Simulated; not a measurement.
# Relaxation around a Na interstitial in AlAs

A Na interstitial in AlAs, a crystal with space group F4̄3m: charge state +1, in a supercell of 55 atoms. The atoms were relaxed with r²SCAN.

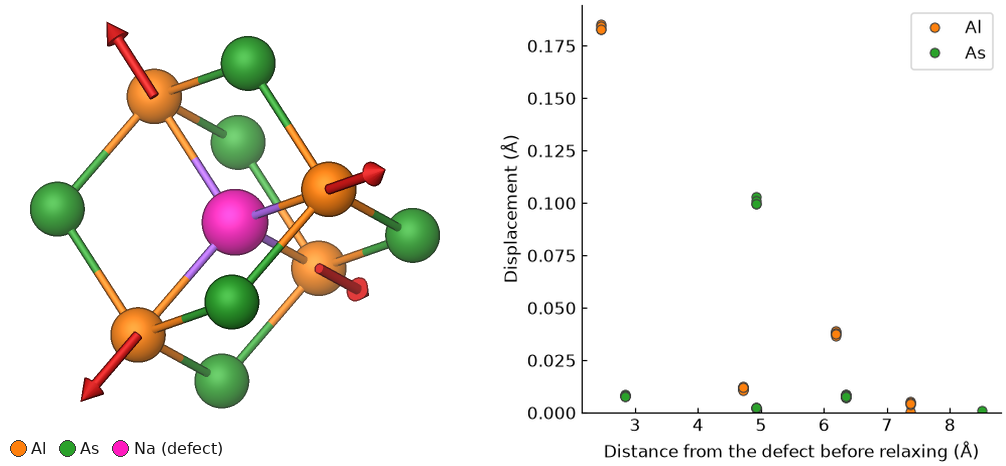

Left: the surroundings of the defect before relaxing, with arrows 8 times as long as the displacements. Right: how far each other atom moves.

The nearest neighbours of the Na atom are four Al. Their distance from it grows from 2.46 to 2.64 Å on average. The largest displacement of another atom is 0.19 Å; beyond 6.0 Å, half the shortest distance between a defect and its periodic image, no atom moves by more than 0.04 Å.

The run (relaxation of atoms, r2SCAN, NaAl27As27, 55 atoms, charge +1, k-mesh 2×2×2, cutoff 500 eV) took 8.7 min on 4 threads of Arm Neoverse V1, shared host.
